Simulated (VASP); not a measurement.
# Bands of LaIrGe₃ along high-symmetry lines, by element

LaIrGe₃, tetragonal, space group I4mm (No. 107); a = 4.447 Å and c = 10.104 Å. An r²SCAN calculation by VASP (10 × 10 × 10 k-points). The size of the dots shows how much of each state lies on each element, as shares of the weight projected on atoms.

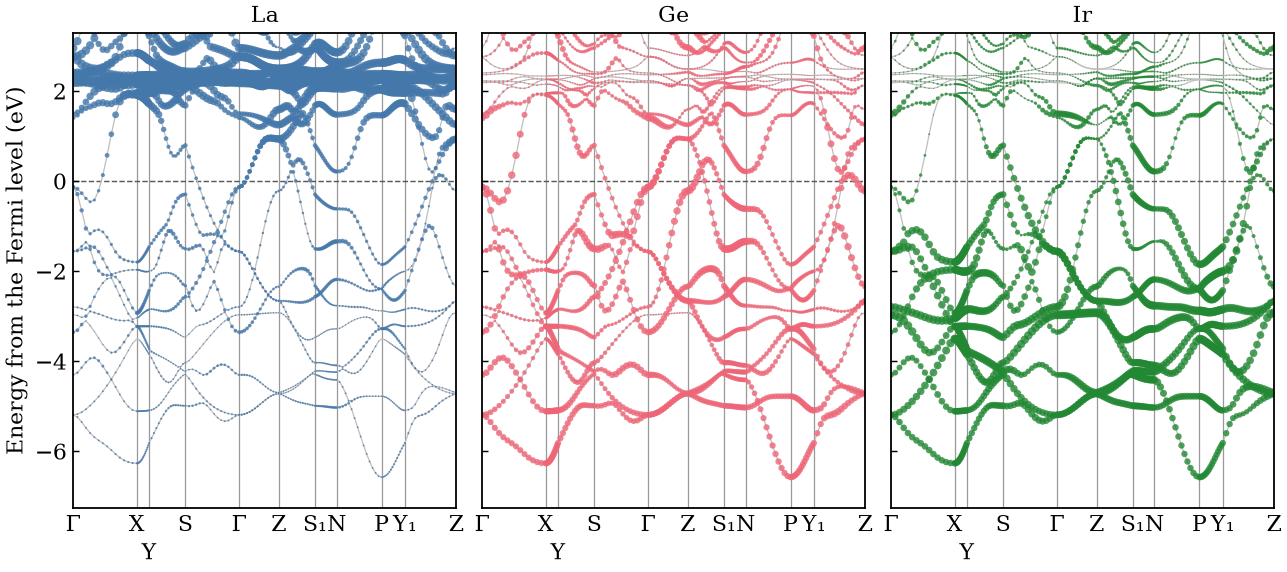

Within 0.3 eV of the Fermi level the states on these lines have 50 % of their weight on Ge, 31 % on Ir and 18 % on La. No spin–orbit coupling is included, which for Ir changes the bands noticeably.

Cost of the run (VASP, SCF and bands, r2SCAN, LaGe3Ir, 5 atoms, k-mesh 10×10×10, cutoff 410 eV): 9 min of wall time on 4 MPI ranks of Intel Xeon 6975P-C (Granite Rapids), shared host.
